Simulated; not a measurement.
# CsSb6: one candidate of a structure search, part 2 of 3

The task: take a trial cell of CsSb6 to zero force and stress.

DFT PBE, scalar-relativistic, plane waves, PAW. The steps go on from the part before.

**3. Coarse relaxation**

input.yaml reads:

```yaml
crystal:
  lattice:
    - [5.99733523, 0.0, 0.0]
    - [0.0, 5.99733523, 0.0]
    - [0.0, 0.0, 5.99733523]
  atoms:
    - { symbol: Cs, position: [0.0, 0.0, 0.0] }
    - { symbol: Sb, position: [0.80012184, 0.5, 0.5] }
    - { symbol: Sb, position: [0.19987816, 0.5, 0.5] }
    - { symbol: Sb, position: [0.5, 0.5, 0.80012184] }
    - { symbol: Sb, position: [0.5, 0.5, 0.19987816] }
    - { symbol: Sb, position: [0.5, 0.19987816, 0.5] }
    - { symbol: Sb, position: [0.5, 0.80012184, 0.5] }
basis:
  ecutwfc: 420
kpoints:
  mp_grid: { grid: [4, 4, 4] }
hamiltonian:
  xc: pbe
scf:
  occupations: { method: gaussian, width: 0.1 }
  lower_state_search: "off"
output:
  forces: true
  stress: true
  eigenvalues: true
relax:
  adjacent_minimum: "off"
  f_tol: 0.04
  max_steps: 70
  cell: { stress_tol: 0.4 }
```

Launch:

```console
$ dft run input.yaml --threads 1 --pin off --max-ram 2048MiB --backend cpu --events-out ev --progress --plain --runs-dir out
```

Log:

```text
Warning: RAYON_NUM_THREADS=1 ignored (pool sized by the plan → 1); use --threads N
Engine: dft, aarch64-unknown-linux-gnu
Pseudopotentials: kind: paw
Pseudopotential: Cs, paw, valence charge 9, recommended cutoff 420 eV (normal), Cs.paw
Pseudopotential: Sb, paw, valence charge 15, recommended cutoff 420 eV (normal), Sb.paw
Functional definition: PBE
  parameter kappa = 0.804
  parameter beta = 0.06672455060314922
  exchange = pbe_x(kappa = kappa, mu = beta*pi^2/3)
  correlation = pbe_c(beta = beta)
Crystal: 7 atoms, lattice volume = 215.712 Å³
Basis set: ecut = 420 eV, 4169 PW (Γ), exchange–correlation on 90×90×90 points (8 copies of the dense FFT grid, shifted against one another)
Bands: 60, of which v1, the nominal top of the filled ones, is band 50 counted from 1 (49 counted from 0)
Symmetry: 48 space group operations
Space group: Pm-3m (ITA 221), of the structure as read, at distance tolerance 6.0e-5 Å
k-points: 10 of 64
Non-local potential: Cs, projectors of the file, l = 0: 3, l = 1: 2, l = 2: 2, l = 3: 2
Non-local potential: Sb, projectors of the file, l = 0: 2, l = 1: 2, l = 2: 2, l = 3: 2
PAW form: soft (Blöchl's): semilocal exchange-correlation on the pseudo side does not see the compensation charge
PAW one-centre angular grid: Cs, 194 points (default); XC on 64 Gauss nodes
PAW one-centre angular grid: Sb, 590 points (default); XC on 64 Gauss nodes
Initial density: superposition of atomic densities (neutral atoms: chi_scale 0, normalization atom), corrected by the library's trained network
Initial wavefunctions: pseudopotential atomic-orbital guess
Functional: x = pbe(κ = 0.804, μ = 0.2195149727645171), c = pbe(β = 0.06672455060314922)
SCF iter   1: F=—  HF=-44559.276719 eV  |F-HF|=—  |Δ(HF+E_count)|=         —  Δρ=6.04e-3  dr2=1.95e-1  ethr=1.77e-3  ⟨swp⟩=8.8  Hψ=2526  notcnv=0
preconditioner: auto → LDOS  [insulator: Δε(μ)=0.205 eV  Ē_g=9.200 eV  σ=0.100 eV  W_gap=0.65  n_scr=56 (ndim 8)  ℏωp=15.0 eV  f_vac=0.080  D(μ)=4.48/eV (n_scr^D=26)  ε∞_Penn≈3.6  β→1.0]
SCF iter   2: F=—  HF=-44559.299165 eV  |F-HF|=—  |Δ(HF+E_count)|=   2.24e-2  Δρ=7.06e-3  dr2=2.62e-1  ethr=1.97e-4  ⟨swp⟩=3.0  Hψ=1397  notcnv=0  defer=32
SCF iter   3: F=—  HF=-44559.232598 eV  |F-HF|=—  |Δ(HF+E_count)|=   6.66e-2  Δρ=1.27e-3  dr2=8.94e-3  ethr=1.97e-4  ⟨swp⟩=2.2  Hψ=1149  notcnv=0  defer=32
SCF iter   4: F=—  HF=-44559.232223 eV  |F-HF|=—  |Δ(HF+E_count)|=   3.74e-4  Δρ=3.10e-4  dr2=4.00e-4  ethr=9.03e-6  ⟨swp⟩=2.0  Hψ=707  notcnv=0  defer=32
SCF iter   5: F=—  HF=-44559.232269 eV  |F-HF|=—  |Δ(HF+E_count)|=   4.56e-5  Δρ=9.66e-5  dr2=2.69e-5  ethr=4.04e-7  ⟨swp⟩=2.0  Hψ=1071  notcnv=0  defer=32
SCF iter   6: F=—  HF=-44559.232231 eV  |F-HF|=—  |Δ(HF+E_count)|=   3.77e-5  Δρ=2.46e-5  dr2=1.15e-6  ethr=2.71e-8  ⟨swp⟩=2.0  Hψ=1091  notcnv=0  defer=32
SCF iter   7: F=—  HF=-44559.232233 eV  |F-HF|=—  |Δ(HF+E_count)|=   1.48e-6  Δρ=6.17e-6  dr2=1.12e-7  ethr=1.16e-9  ⟨swp⟩=2.0  Hψ=1063  notcnv=0  defer=32
SCF iter   8: F=-44559.232233 eV  HF=-44559.232233 eV  |F-HF|=1.32e-9  |Δ(HF+E_count)|=   4.39e-8  Δρ=1.22e-6  dr2=3.71e-9  ethr=1.01e-10  ⟨swp⟩=12.5  Hψ=2626  notcnv=0
SCF 1 converged in 8 iterations: F = -44559.232233 eV  dr2 = 3.71e-9
relax step   1: F+E_penalty+E_count = -44559.23223268 eV  Δ(F+E_penalty+E_count) = +0.000e0 eV  max|allowed force component| = 6.656e0 eV/Å  Δτ_max = 0.0000 Å  P = +49.385 GPa  Ω = 215.712 Å³  (8 SCF iters, dr2 threshold 1.00e-7 eV, accepted)
Crystal: 7 atoms, lattice volume = 249.310 Å³
Basis set: ecut = 420 eV, 4945 PW (Γ), exchange–correlation on 90×90×90 points (8 copies of the dense FFT grid, shifted against one another)
Initial density: handed on by an earlier stage of this run
Initial wavefunctions: those handed on with the density
iter 1 solved again at ethr=1.94e-4 eV; its pass at ethr=3.10e-3 eV (dr2=1.92e-1 eV) is discarded
SCF iter   1: F=—  HF=-44567.625602 eV  |F-HF|=—  |Δ(HF+E_count)|=         —  Δρ=8.72e-3  dr2=1.92e-1  ethr=1.94e-4  ⟨swp⟩=1.0  Hψ=3474  notcnv=0
preconditioner: auto → LDOS  [insulator: Δε(μ)=0.131 eV  Ē_g=9.107 eV  σ=0.100 eV  W_gap=0.56  n_scr=56 (ndim 8)  ℏωp=14.3 eV  f_vac=0.137  D(μ)=5.49/eV (n_scr^D=26)  ε∞_Penn≈3.5  β→1.0]
SCF iter   2: F=—  HF=-44567.635617 eV  |F-HF|=—  |Δ(HF+E_count)|=   1.00e-2  Δρ=5.91e-3  dr2=1.21e-1  ethr=1.94e-4  ⟨swp⟩=3.0  Hψ=1329  notcnv=0
SCF iter   3: F=—  HF=-44567.606392 eV  |F-HF|=—  |Δ(HF+E_count)|=   2.92e-2  Δρ=1.76e-3  dr2=1.34e-2  ethr=1.22e-4  ⟨swp⟩=2.2  Hψ=1214  notcnv=0  defer=2
SCF iter   4: F=—  HF=-44567.604343 eV  |F-HF|=—  |Δ(HF+E_count)|=   2.05e-3  Δρ=4.36e-4  dr2=7.46e-4  ethr=1.35e-5  ⟨swp⟩=3.0  Hψ=1096  notcnv=0  defer=3
SCF iter   5: F=—  HF=-44567.604402 eV  |F-HF|=—  |Δ(HF+E_count)|=   5.94e-5  Δρ=7.71e-5  dr2=1.39e-5  ethr=7.54e-7  ⟨swp⟩=3.0  Hψ=1207  notcnv=0  defer=3
SCF iter   6: F=—  HF=-44567.604376 eV  |F-HF|=—  |Δ(HF+E_count)|=   2.61e-5  Δρ=1.11e-5  dr2=3.57e-7  ethr=7.07e-10  ⟨swp⟩=7.9  Hψ=3107  notcnv=0
SCF iter   7: F=-44567.604376 eV  HF=-44567.604376 eV  |F-HF|=3.20e-9  |Δ(HF+E_count)|=   1.33e-7  Δρ=3.63e-6  dr2=2.79e-8  ethr=3.60e-10  ⟨swp⟩=3.0  Hψ=2254  notcnv=0
SCF 2 converged in 7 iterations: F = -44567.604376 eV  dr2 = 2.79e-8
relax step   2: F+E_penalty+E_count = -44567.60437622 eV  Δ(F+E_penalty+E_count) = -8.372e0 eV  max|allowed force component| = 2.327e0 eV/Å  Δτ_max = 0.0916 Å  P = +25.745 GPa  Ω = 249.310 Å³  energy of the carried Pulay correction = -9.064e-3 eV  (7 SCF iters, dr2 threshold 7.00e-7 eV, accepted)
Crystal: 7 atoms, lattice volume = 280.478 Å³
Basis set: ecut = 420 eV, 5449 PW (Γ), exchange–correlation on 90×90×90 points (8 copies of the dense FFT grid, shifted against one another)
iter 1 solved again at ethr=1.55e-5 eV; its pass at ethr=3.10e-3 eV (dr2=1.54e-2 eV) is discarded
SCF iter   1: F=—  HF=-44571.241711 eV  |F-HF|=—  |Δ(HF+E_count)|=         —  Δρ=2.27e-3  dr2=1.57e-2  ethr=1.55e-5  ⟨swp⟩=2.4  Hψ=3531  notcnv=0
preconditioner: auto → LDOS  [metal: Δε(μ)=0.047 eV  Ē_g=8.736 eV  σ=0.100 eV  W_gap=0.26  n_scr=56 (ndim 8)  ℏωp=13.5 eV  f_vac=0.205  D(μ)=6.01/eV (n_scr^D=32)  β→1.0]
SCF iter   2: F=—  HF=-44571.241340 eV  |F-HF|=—  |Δ(HF+E_count)|=   3.72e-4  Δρ=6.65e-4  dr2=1.66e-3  ethr=1.55e-5  ⟨swp⟩=2.3  Hψ=1107  notcnv=0
SCF iter   3: F=—  HF=-44571.241622 eV  |F-HF|=—  |Δ(HF+E_count)|=   2.83e-4  Δρ=5.24e-4  dr2=1.07e-3  ethr=1.68e-6  ⟨swp⟩=2.0  Hψ=1103  notcnv=0
SCF iter   4: F=—  HF=-44571.241326 eV  |F-HF|=—  |Δ(HF+E_count)|=   2.96e-4  Δρ=9.32e-5  dr2=5.15e-5  ethr=1.08e-6  ⟨swp⟩=2.0  Hψ=1090  notcnv=0
SCF iter   5: F=—  HF=-44571.241314 eV  |F-HF|=—  |Δ(HF+E_count)|=   1.20e-5  Δρ=2.42e-5  dr2=4.47e-6  ethr=5.21e-8  ⟨swp⟩=3.0  Hψ=1123  notcnv=0
SCF iter   6: F=-44571.241314 eV  HF=-44571.241314 eV  |F-HF|=1.09e-7  |Δ(HF+E_count)|=   3.28e-7  Δρ=8.11e-6  dr2=1.80e-7  ethr=7.07e-10  ⟨swp⟩=8.8  Hψ=2826  notcnv=0
SCF 3 converged in 6 iterations: F = -44571.241314 eV  dr2 = 1.80e-7
relax step   3: F+E_penalty+E_count = -44571.24131392 eV  Δ(F+E_penalty+E_count) = -3.637e0 eV  max|allowed force component| = 2.474e0 eV/Å  Δτ_max = 0.0137 Å  P = +14.813 GPa  Ω = 280.478 Å³  energy of the carried Pulay correction = -1.639e-2 eV  (6 SCF iters, dr2 threshold 7.00e-7 eV, accepted)
[... from here on, the SCF cycles and remarks between the steps are left out ...]
relax step   4: F+E_penalty+E_count = -44573.74151537 eV  Δ(F+E_penalty+E_count) = -2.500e0 eV  max|allowed force component| = 1.496e0 eV/Å  Δτ_max = 0.0046 Å  P = +5.836 GPa  Ω = 319.775 Å³  energy of the carried Pulay correction = -2.443e-2 eV  (6 SCF iters, dr2 threshold 7.00e-7 eV, accepted)
relax step   5: F+E_penalty+E_count = -44574.44579411 eV  Δ(F+E_penalty+E_count) = -7.043e-1 eV  max|allowed force component| = 9.537e-1 eV/Å  Δτ_max = 0.0120 Å  P = +0.566 GPa  Ω = 351.194 Å³  energy of the carried Pulay correction = -3.008e-2 eV  (6 SCF iters, dr2 threshold 7.00e-7 eV, accepted)
relax step   6: F+E_penalty+E_count = -44574.53622173 eV  Δ(F+E_penalty+E_count) = -9.043e-2 eV  max|allowed force component| = 7.620e-1 eV/Å  Δτ_max = 0.0143 Å  P = -0.201 GPa  Ω = 355.942 Å³  energy of the carried Pulay correction = -3.088e-2 eV  (5 SCF iters, dr2 threshold 7.00e-7 eV, accepted)
relax step   7: F+E_penalty+E_count = -44574.66994968 eV  Δ(F+E_penalty+E_count) = -1.337e-1 eV  max|allowed force component| = 4.359e-3 eV/Å  Δτ_max = 0.0443 Å  P = -0.388 GPa  Ω = 358.565 Å³  energy of the carried Pulay correction = -3.132e-2 eV  (5 SCF iters, dr2 threshold 7.00e-7 eV, accepted)
relax step   8: F+E_penalty+E_count = -44575.26156640 eV  Δ(F+E_penalty+E_count) = -5.916e-1 eV  max|allowed force component| = 1.980e-2 eV/Å  Δτ_max = 0.0000 Å  P = +2.446 GPa  Ω = 358.565 Å³  stress off target by 2.45e0 GPa  SCF on the basis re-selected at this cell (its energy is not comparable with the rows above)  (7 SCF iters)
relax step   9: F+E_penalty+E_count = -44575.45185425 eV  Δ(F+E_penalty+E_count) = -1.903e-1 eV  max|allowed force component| = 8.947e-2 eV/Å  Δτ_max = 0.0026 Å  P = +1.149 GPa  Ω = 375.965 Å³  energy of the carried Pulay correction = -2.035e-3 eV  (5 SCF iters, dr2 threshold 7.00e-7 eV, accepted)
relax step  10: F+E_penalty+E_count = -44575.46245893 eV  Δ(F+E_penalty+E_count) = -1.060e-2 eV  max|allowed force component| = 1.470e-1 eV/Å  Δτ_max = 0.0338 Å  P = -1.005 GPa  Ω = 424.654 Å³  energy of the carried Pulay correction = -9.741e-3 eV  (6 SCF iters, dr2 threshold 7.00e-7 eV, accepted)
relax step  11: F+E_penalty+E_count = -44575.54026806 eV  Δ(F+E_penalty+E_count) = -7.781e-2 eV  max|allowed force component| = 1.857e-2 eV/Å  Δτ_max = 0.0075 Å  P = -0.117 GPa  Ω = 402.995 Å³  energy of the carried Pulay correction = -5.927e-3 eV  (6 SCF iters, dr2 threshold 7.00e-7 eV, accepted)
Basis set: ecut = 420 eV, 7881 PW (Γ), exchange–correlation on 100×100×100 points (8 copies of the dense FFT grid, shifted against one another)
iter 1 solved again at ethr=4.37e-7 eV; its pass at ethr=3.10e-3 eV (dr2=4.32e-4 eV) is discarded
SCF iter   1: F=—  HF=-44575.543948 eV  |F-HF|=—  |Δ(HF+E_count)|=         —  Δρ=5.53e-5  dr2=1.62e-6  ethr=4.37e-7  ⟨swp⟩=3.3  Hψ=3754  notcnv=0
preconditioner: auto → LDOS  [metal: Δε(μ)=0.086 eV  Ē_g=7.721 eV  σ=0.100 eV  W_gap=0.45  n_scr=80 (ndim 8)  ℏωp=11.3 eV  f_vac=0.327  D(μ)=4.09/eV (n_scr^D=18)  β→1.0]
SCF iter   2: F=—  HF=-44575.543687 eV  |F-HF|=—  |Δ(HF+E_count)|=   2.61e-4  Δρ=1.13e-5  dr2=2.83e-7  ethr=1.64e-9  ⟨swp⟩=2.2  Hψ=1099  notcnv=0
SCF iter   3: F=—  HF=-44575.543687 eV  |F-HF|=—  |Δ(HF+E_count)|=   1.62e-7  Δρ=2.44e-6  dr2=1.48e-8  ethr=2.86e-10  ⟨swp⟩=2.0  Hψ=1094  notcnv=0
SCF iter   4: F=-44575.543687 eV  HF=-44575.543687 eV  |F-HF|=1.60e-10  |Δ(HF+E_count)|=   9.19e-9  Δρ=4.46e-7  dr2=1.08e-9  ethr=4.53e-12  ⟨swp⟩=8.6  Hψ=2651  notcnv=0
SCF 12 converged in 4 iterations: F = -44575.543687 eV  dr2 = 1.08e-9
relax step  12: F+E_penalty+E_count = -44575.54368695 eV  Δ(F+E_penalty+E_count) = -3.419e-3 eV  max|allowed force component| = 1.867e-2 eV/Å  Δτ_max = 0.0000 Å  P = -0.133 GPa  Ω = 402.995 Å³  stress off target by 1.33e-1 GPa  SCF on the basis re-selected at this cell (its energy is not comparable with the rows above)  (4 SCF iters)
basis re-selected at this cell: Δ(F+E_penalty+E_count) = -3.419e-3 eV, ΔP = -0.016 GPa vs the last step (what re-selecting the basis moved, of the pressure what is left beyond the Pulay correction that the steps carried, after the strain that the cell walked since its last selection, with what the two solves' SCF thresholds leave and, on support functions, any second-order correction that the steps lacked; it is no measure of the basis error at this ecutwfc). The dense FFT grid was sized anew with the basis: this SCF ran on 50×50×50 points, the steps before it on 48×48×48, so part of this shift can come from that change (see relax.cell in the input reference). This SCF's stress stands 1.33e-1 GPa from its target on what of the cell is left free (relax.cell.stress_tol is 4.00e-1 GPa) and its largest allowed force component is 1.87e-2 eV/Å (relax.f_tol is 4.00e-2 eV/Å): within both
SCF converged after 4 iterations
Free energy (F): -44575.543687 eV
Harris-Foulkes:  -44575.543687 eV  (|F-HF|=1.60e-10)
Internal energy: -44575.523227 eV  (E = F + TS)
E sigma→0 (E₀):  -44575.533457 eV
Entropy (-TS):   -0.020460 eV (-2.923 meV/atom)
Fermi energy:    3.848569 eV
--- Per-component energies (eV) ---
  E_band       = -1612.442902
  E_kinetic    = 1377.774458
  E_local      = -16577.224875  (includes V_loc(G=0)·N_el)
  E_nonlocal   = 2199.978200
  E_hartree    = 7532.659141
  E_xc         = -1000.581372
  E_vxc        = -697.528026  (∫ρ·V_xc dr)
  E_paw        = -32514.985622  (= ΣΔE_a)
  E_vpaw       = -2980.761089  (= ΣTr[D̂ρ^β])
  E_aug_tail   = -0.000011  (compensation charges beyond the density's cutoff)
  E_ewald      = -5593.143146
  E_smearing   = -0.020460  (= −TS)
  E_closure    = 0.000000  (closes the sum)
  Σ components = -44575.543687   (vs F -44575.543687, Δ=0.00e0)
--- Forces (eV/Å), atoms counted from 1 ---
  atom   1  Cs    -0.00000000     0.00000000    -0.00000000
  atom   2  Sb    -0.01867321     0.00000000     0.00000000
  atom   3  Sb     0.01867321    -0.00000000    -0.00000000
  atom   4  Sb    -0.00000000    -0.00000000    -0.01867321
  atom   5  Sb     0.00000000     0.00000000     0.01867321
  atom   6  Sb    -0.00000000     0.01867321     0.00000000
  atom   7  Sb     0.00000000    -0.01867321    -0.00000000
  max |Σ_I F_I| component: 9.83e-18 eV/Å
--- Stress (GPa, compression-positive) ---
       -0.132884      -0.000000      -0.000000
       -0.000000      -0.132884      -0.000000
       -0.000000      -0.000000      -0.132884
  P = ⅓ Tr σ = -0.1329 GPa (-1.329 kbar)
--- Band table (eV; the first three rows and the last of 10) ---
  k-point 0: bands = ["-25.2699", "-25.2016", "-25.2016", "-25.1688", "-25.1688", "-25.1688", "-25.1646", "-25.1646", "-25.1646", "-25.1493", "-25.1493", "-25.1493", "-25.0839", "-25.0839", "-25.0839", "-25.0812", "-25.0798", "-25.0798", "-25.0588", "-25.0588", "-25.0588", "-25.0500", "-25.0500", "-25.0500", "-25.0447", "-25.0447", "-25.0404", "-25.0404", "-25.0404", "-25.0187", "-19.7021", "-7.8099", "-6.4545", "-6.4545", "-6.4545", "-4.9754", "-4.9754", "-4.6569", "-4.6569", "-4.6569", "-1.3571", "1.5664", "1.5664", "1.5664", "2.5496", "2.5496", "2.5496", "3.0045", "3.0045", "3.0045", "4.3555", "4.3555", "5.2249", "5.9371", "5.9371", "5.9371", "6.5558", "6.5558", "7.3709", "7.3709"]
  k-point 1: bands = ["-25.2638", "-25.2153", "-25.2016", "-25.1816", "-25.1816", "-25.1646", "-25.1616", "-25.1616", "-25.1602", "-25.1496", "-25.1347", "-25.1347", "-25.0852", "-25.0831", "-25.0831", "-25.0819", "-25.0796", "-25.0785", "-25.0597", "-25.0597", "-25.0574", "-25.0574", "-25.0570", "-25.0500", "-25.0458", "-25.0447", "-25.0422", "-25.0376", "-25.0376", "-25.0180", "-19.7021", "-7.7416", "-6.4546", "-6.4542", "-6.4542", "-5.6187", "-4.9746", "-4.6511", "-4.6511", "-4.0240", "-0.9858", "1.2476", "1.2476", "1.5710", "1.6900", "2.6749", "2.6749", "2.9431", "3.4940", "3.4940", "3.8006", "4.3576", "5.7098", "5.8920", "5.8920", "6.5212", "6.8678", "6.9186", "6.9186", "6.9559"]
  k-point 2: bands = ["-25.2537", "-25.2304", "-25.2016", "-25.1881", "-25.1881", "-25.1645", "-25.1614", "-25.1614", "-25.1540", "-25.1498", "-25.1228", "-25.1228", "-25.0865", "-25.0826", "-25.0811", "-25.0811", "-25.0795", "-25.0771", "-25.0679", "-25.0679", "-25.0585", "-25.0585", "-25.0549", "-25.0500", "-25.0473", "-25.0447", "-25.0439", "-25.0361", "-25.0361", "-25.0173", "-19.7021", "-7.6606", "-6.4540", "-6.4540", "-6.4536", "-5.9626", "-4.9739", "-4.6453", "-4.6453", "-3.7206", "0.0637", "0.2424", "1.0403", "1.0403", "1.5757", "2.6952", "2.6952", "2.8859", "3.5043", "4.1266", "4.1266", "4.3596", "5.7906", "5.7906", "6.3430", "6.3430", "6.4747", "6.6515", "6.9589", "7.2580"]
  k-point 9: bands = ["-25.2275", "-25.2275", "-25.2275", "-25.2045", "-25.2045", "-25.2045", "-25.1391", "-25.1175", "-25.1175", "-25.1175", "-25.1159", "-25.1159", "-25.1159", "-25.0916", "-25.0916", "-25.0916", "-25.0853", "-25.0761", "-25.0761", "-25.0692", "-25.0692", "-25.0554", "-25.0554", "-25.0554", "-25.0487", "-25.0487", "-25.0351", "-25.0351", "-25.0351", "-25.0147", "-19.7020", "-7.2429", "-6.4556", "-6.4556", "-6.4556", "-5.9507", "-5.9507", "-5.9507", "-2.6127", "-2.6127", "0.4322", "0.4322", "0.4322", "0.6391", "0.6391", "0.6391", "2.7635", "4.6219", "4.6219", "4.6219", "4.6482", "4.6482", "4.6482", "5.2606", "5.2606", "5.2606", "5.6753", "7.4776", "7.4776", "7.4776"]
--- Relaxed structure (10 steps of the walk, 10 accepted, 2 SCFs on fresh bases) ---
  F+E_penalty+E_count = -44575.54368695 eV   max|allowed force component| = 1.867e-2 eV/Å   (the final SCF, on the basis selected at the relaxed cell)
  cell:  # Å, volume = 402.9947 Å³
    - [7.386404988833129, -6.098778157226245e-34, 1.6370404527291505e-33]
    - [3.611118645726067e-33, 7.386404988833129, 1.2358050476484764e-33]
    - [1.6370404527291505e-33, 1.4925957069001078e-33, 7.38640498883313]
  atoms:
    - { symbol: Cs, position: [5.578374401193859e-19, 3.305703348855601e-19, 6.818013157014667e-19] }
    - { symbol: Sb, position: [0.8003361865178864, 0.5, 0.49999999999999994] }
    - { symbol: Sb, position: [0.19966381348211373, 0.5, 0.49999999999999994] }
    - { symbol: Sb, position: [0.5, 0.5, 0.8003361865178862] }
    - { symbol: Sb, position: [0.5, 0.5, 0.1996638134821137] }
    - { symbol: Sb, position: [0.5, 0.19966381348211373, 0.49999999999999994] }
    - { symbol: Sb, position: [0.5, 0.8003361865178863, 0.49999999999999994] }
```

It took 5.1 min on 1 thread of Arm Neoverse N1, shared host; peak memory 0.71 GiB.

Relaxation path:

```csv
step,energy from step 1 (eV/cell),largest force component (eV/Å),pressure (GPa),volume (Å³)
1,0.0000,6.6557,49.38,215.71
2,-8.3721,2.3273,25.75,249.31
3,-12.0091,2.4739,14.81,280.48
4,-14.5093,1.4956,5.84,319.77
5,-15.2136,0.9537,0.57,351.19
6,-15.3040,0.7620,-0.20,355.94
7,-15.4377,0.0044,-0.39,358.57
8,-16.0293,0.0198,2.45,358.57
9,-16.2196,0.0895,1.15,375.97
10,-16.2302,0.1470,-1.01,424.65
11,-16.3080,0.0186,-0.12,402.99
12,-16.3115,0.0187,-0.13,402.99
```

Step 1 is the start. Steps 8, 12 each repeat the geometry before them on a plane-wave basis chosen anew, so the energy can jump there without any move.

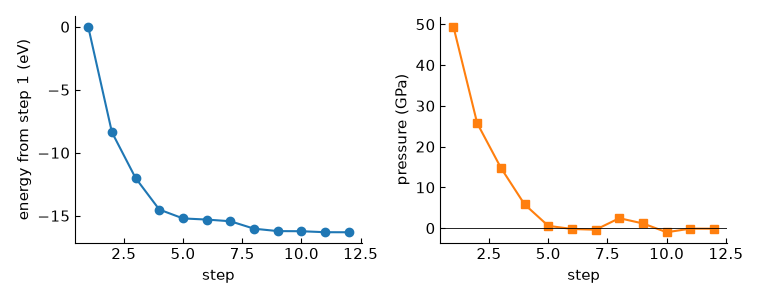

Energy and pressure along the relaxation.

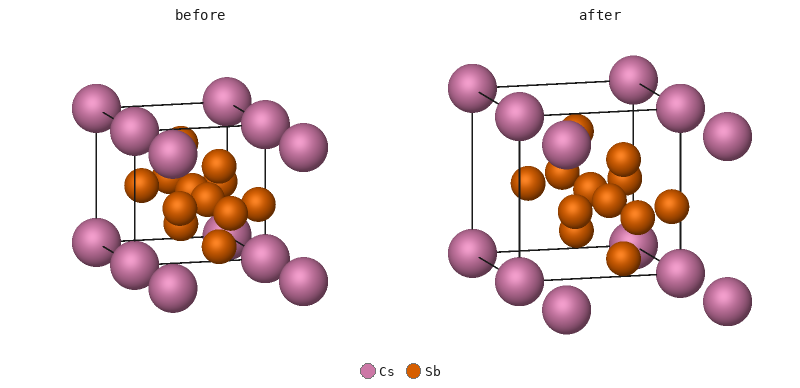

Before and after, at one scale.

|  | before | after | change |
| --- | --- | --- | --- |
| a (Å) | 5.997 | 7.386 | +23.2 % |
| b (Å) | 5.997 | 7.386 | +23.2 % |
| c (Å) | 5.997 | 7.386 | +23.2 % |
| volume (Å³/atom) | 30.82 | 57.57 | +86.8 % |
| shortest distance (Å) | 2.397 | 2.950 | +23.0 % |
| space group (0.01 Å) | Pm-3m | Pm-3m | same |

Forces and stress were held to the start's 48 operations: a distortion of lower symmetry was not tested.

(Continued in part 3 of 3.)
